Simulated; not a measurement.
**Run report: C, single-point calculation**

C (C2/m, 2 atoms in the cell), computed with DFT PBEsol+D3(BJ), scalar-relativistic, plane waves, PAW, no spin polarisation.

The structure derives from an entry of the Crystallography Open Database. Figures and captions count atoms from 1; the log counts them from 0 in places.

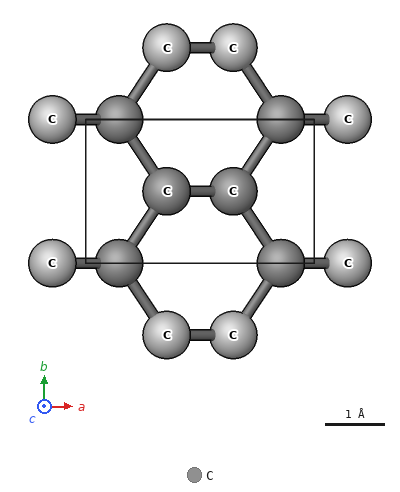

Fig. 1: The structure as given in the input (ball-and-stick view of the cell 2 times as large as that of the calculation, set on its symmetry axes, along the c axis; neighbours outside the cell are drawn fainter). Near neighbours in the crystal (not all of them lie inside the picture): C has 3 C at 1.31 to 1.49 Å.

Results in brief

- outcome: converged
- space group (tolerance 0.01 Å): C2/m (12)
- electrons treated: 8
- free energy: −493.0494 eV
- Fermi energy: 7.080 eV
- gap on the k-point mesh: 0.19 eV
- pressure: 6.45 GPa
- largest force (length of the vector): 7.567 eV/Å
- hardware: 1 thread of AMD EPYC (Zen 3), 32 GiB of memory available, shared host
- wall time: 11 s
- peak memory: 0.5 GiB

Input
```yaml
crystal:
  lattice:
    - [1.2291305633, 0.7096388616, 3.2835658809]
    - [-1.2291305633, 0.7096388616, 3.2835658809]
    - [0.0, -1.4192777231, 3.2835658809]
  atoms:
    - { symbol: C, position: [0.1460659062, 0.1460659062, 0.1883409303] }
    - { symbol: C, position: [0.8539340938, 0.8539340938, 0.8116590697] }
basis:
  ecutwfc: 520.0
kpoints:
  mp_grid: { grid: [15, 15, 15] }
hamiltonian:
  xc: pbesol
  dispersion: d3bj
scf:
  occupations: { method: gaussian, width: 0.05 }
output:
  forces: true
  stress: true
  eigenvalues: true
  write_density: true
  write_potential: true
  elf: true
  volumetric_format: npy
```

Run as:
```bash
dft run input.yaml --threads 1 --pin off --max-ram 2048MiB --backend cpu --events-out ev --progress --plain --runs-dir out
```

Output
```
basis.fft_grid_basis auto: the FFT boxes are laid along the combinations [[1, -1, 0], [0, 1, 0], [0, -1, 1]] of the cell's own vectors, 2.458, 3.577 and 2.458 Å long. The dense box has 20×27×20 points. Along the cell's own vectors, as sized, it would have 27×27×27, 1.82 times as many. Of the 4 symmetry operations that the crystal satisfies within crystal.symmetry.tolerance (time reversal apart; of a slab, those that keep its plane) the dense box along the cell's own vectors carries 4, and the one as laid loses 2 of those. basis.fft_grid_basis: typed keeps the cell's own vectors: state it where this run's energies or levels are differenced outside the engine with another run's, or held beside a run that keeps those vectors. Those combinations have planes normal to reciprocal vector 3, as the cell's own vectors have. Each planar average written beside output.write_density, output.write_potential has a row for each plane of the box: 20. The volumetric files lie along those combinations, not along the cell's own vectors: a cube or XSF file states them, and fields.json those of NumPy files.
Engine: dft, x86_64-unknown-linux-gnu
Pseudopotentials: kind: paw
Pseudopotential: C, paw, valence charge 4, recommended cutoff 420 eV (normal), C.paw
Functional definition: PBEsol
  exchange = pbesol_x
  correlation = pbesol_c
Crystal: 2 atoms, lattice volume = 17.184 Å³
Basis set: ecut = 520 eV, 451 PW (Γ), FFT grids on a1−a2, a2, −a2+a3, exchange–correlation on 40×54×40 points (8 copies of the dense FFT grid, shifted against one another)
Bands: 8, of which v1, the nominal top of the filled ones, is band 4 counted from 1 (3 counted from 0)
Symmetry: 4 space group operations
Space group: C2/m (ITA 12), of the structure as read, at distance tolerance 2.6e-5 Å
k-points: 904 of 3375
Non-local potential: C, projectors of the file, l = 0: 2, l = 1: 2, l = 2: 1
PAW form: soft (Blöchl's): semilocal exchange-correlation on the pseudo side does not see the compensation charge
PAW frozen core: C, regenerated for the run's functional, and the local potential with it (the file was generated under x = pbe(κ = 0.804, μ = 0.2195149727645171), c = pbe(β = 0.06672455060314922))
PAW one-centre angular grid: C, 110 points (default); XC on 64 Gauss nodes
Initial density: superposition of atomic densities (neutral atoms: chi_scale 0, normalization atom), corrected by the library's trained network
Initial wavefunctions: pseudopotential atomic-orbital guess
Functional: x = pbesol(κ = 0.804, μ = 0.12345679012345678), c = pbesol(β = 0.046)
SCF iter   1: F=—  HF=-493.048792 eV  |F-HF|=—  |Δ(HF+E_count)|=         —  Δρ=4.05e-3  dr2=2.05e-3  ethr=1.77e-3  ⟨swp⟩=4.3  Hψ=47130  notcnv=0
preconditioner: auto → none  [insulator: Δε(μ)=0.187 eV  Ē_g=18.280 eV  σ=0.050 eV  W_gap=0.99  n_scr=2 (ndim 8)  ℏωp=25.3 eV  f_vac=0.000  D(μ)=0.00/eV (n_scr^D=0)  ε∞_Penn≈2.9]
SCF iter   2: F=—  HF=-493.049237 eV  |F-HF|=—  |Δ(HF+E_count)|=   4.45e-4  Δρ=1.67e-3  dr2=3.06e-4  ethr=2.56e-5  ⟨swp⟩=2.4  Hψ=18396  notcnv=0
SCF iter   3: F=—  HF=-493.049395 eV  |F-HF|=—  |Δ(HF+E_count)|=   1.58e-4  Δρ=2.46e-4  dr2=6.82e-6  ethr=3.83e-6  ⟨swp⟩=3.0  Hψ=11127  notcnv=0
SCF iter   4: F=—  HF=-493.049407 eV  |F-HF|=—  |Δ(HF+E_count)|=   1.22e-5  Δρ=3.05e-5  dr2=1.02e-7  ethr=8.53e-8  ⟨swp⟩=2.7  Hψ=10745  notcnv=0
iter 5 did not close the SCF: its close was put off for the readings that it lacked (scf_convergence_deferred on its scf_iter line)
SCF iter   5: F=-493.049407 eV  HF=-493.049407 eV  |F-HF|=2.54e-9  |Δ(HF+E_count)|=   2.28e-7  Δρ=5.71e-6  dr2=2.32e-9  ethr=1.28e-9  ⟨swp⟩=2.3  Hψ=10686  notcnv=0
SCF iter   6: F=-493.049407 eV  HF=-493.049407 eV  |F-HF|=2.48e-11  |Δ(HF+E_count)|=   2.83e-9  Δρ=1.06e-6  dr2=7.07e-11  ethr=2.89e-11  ⟨swp⟩=5.4  Hψ=34564  notcnv=0
SCF 1 converged in 6 iterations: F = -493.049407 eV  dr2 = 7.07e-11
  greatest PAW one-centre occupation: 0.678 electrons in one spin orbital (limit 2), on the C atom at site 1 (counted from 0), in its partial waves of l = 0
SCF converged after 6 iterations
Free energy (F): -493.049407 eV
Harris-Foulkes:  -493.049407 eV  (|F-HF|=2.48e-11)
Internal energy: -493.049405 eV  (E = F + TS)
E sigma→0 (E₀):  -493.049406 eV
Entropy (-TS):   -0.000002 eV (-0.001 meV/atom)
Fermi energy:    7.080043 eV
--- Per-component energies (eV) ---
  E_band       = -15.135809
  E_kinetic    = 182.041038
  E_local      = -294.220175  (includes V_loc(G=0)·N_el)
  E_nonlocal   = 55.400102
  E_hartree    = 87.027011
  E_xc         = -95.281549
  E_vxc        = -118.427220  (∫ρ·V_xc dr)
  E_paw        = -191.035906  (= ΣΔE_a)
  E_vpaw       = -13.983547  (= ΣTr[D̂ρ^β])
  E_aug_tail   = 0.000009  (compensation charges beyond the density's cutoff)
  E_ewald      = -236.796666
  E_disp       = -0.225469  (pairwise vdW)
  E_core_change = 0.042201  (= ΣΔE_core)
  E_smearing   = -0.000002  (= −TS)
  E_closure    = -0.000000  (closes the sum)
  Σ components = -493.049407   (vs F -493.049407, Δ=0.00e0)
--- Forces (eV/Å), atoms counted from 1 ---
  atom   1  C      0.00000000     7.33254092     1.86998234
  atom   2  C      0.00000000    -7.33254092    -1.86998234
  max |Σ_I F_I| component: 8.88e-16 eV/Å
--- Stress (GPa, compression-positive) ---
       -4.461044       0.000000       0.000000
        0.000000      26.610013      -8.731938
        0.000000      -8.731934      -2.788933
  P = ⅓ Tr σ = 6.4533 GPa (64.533 kbar)
--- Band table (eV; the first three rows and the last of 904) ---
  k-point 0: bands = ["-12.4939", "0.7248", "2.7271", "6.2306", "11.0222", "13.3101", "17.5368", "19.0260"]
  k-point 1: bands = ["-12.3878", "0.8318", "2.4103", "5.8395", "11.1643", "13.9243", "17.3516", "18.6330"]
  k-point 2: bands = ["-12.0704", "1.1191", "1.5655", "4.9575", "11.5727", "15.4651", "16.8155", "17.6584"]
  k-point 903: bands = ["-12.0232", "-1.4366", "2.4940", "5.7053", "13.4582", "17.6620", "18.0982", "18.3631"]
```

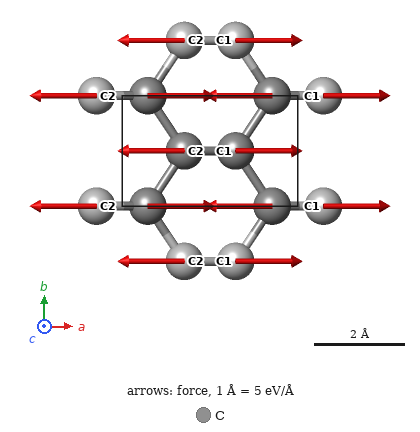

Fig. 2: Forces on the atoms as red arrows (ball-and-stick view of the cell 2 times as large as that of the calculation, set on its symmetry axes, along the c axis; neighbours outside the cell are drawn fainter; atoms are numbered from 1 in the order of the input). The largest act on C1, C2 (7.57 eV/Å). The geometry is not a stationary point of this energy.

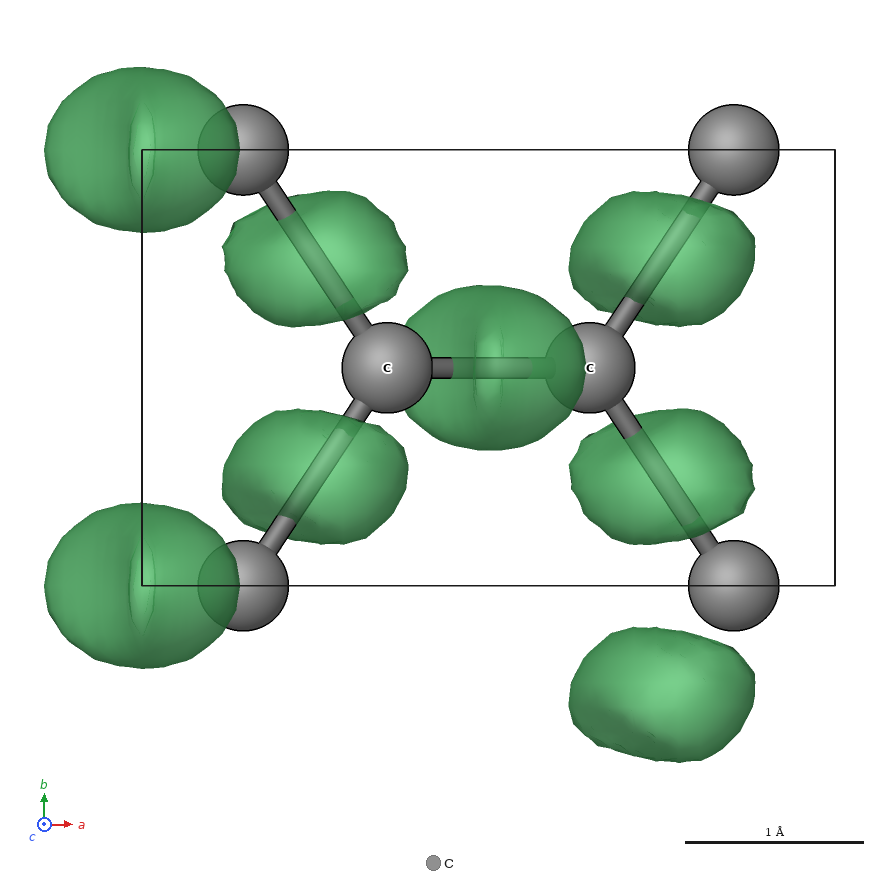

Fig. 3: Isosurface of the electron localisation function at 0.75 (green), seen along the c axis. Core shells and regions of very low density are left out. Sticks mark near contacts. The outline is the cell set on symmetry axes. Profiles from the grid: C–C (1.31 Å): the ELF peaks at about 0.95 between the atoms (inside overlapping PAW spheres, so only a guide) (a double or triple bond). C–C (1.49 Å): the ELF peaks at about 0.95 between the atoms, which marks localised, shared-pair bonding. In a PAW calculation such maps are meaningful between the atoms, not at the nuclei.

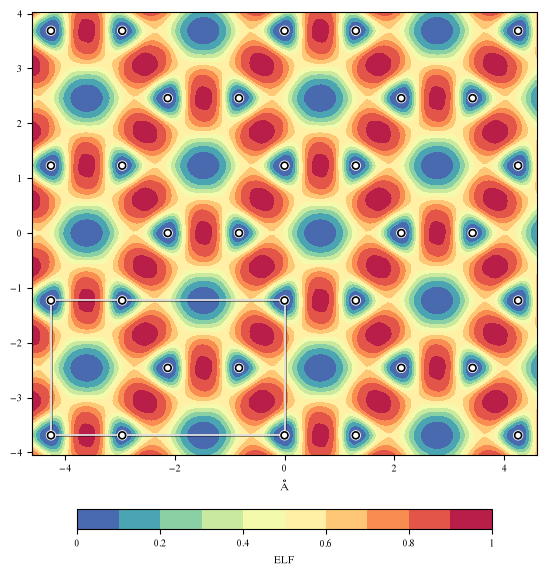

Fig. 4: ELF on the (001) plane of the conventional cell. Circles mark the nuclei in the plane (C). The section cuts through C sites. C–C (1.31 Å): the ELF peaks at about 0.95 between the atoms (inside overlapping PAW spheres, so only a guide) (a multiple bond by its length, whose ELF region spreads away from the axis).
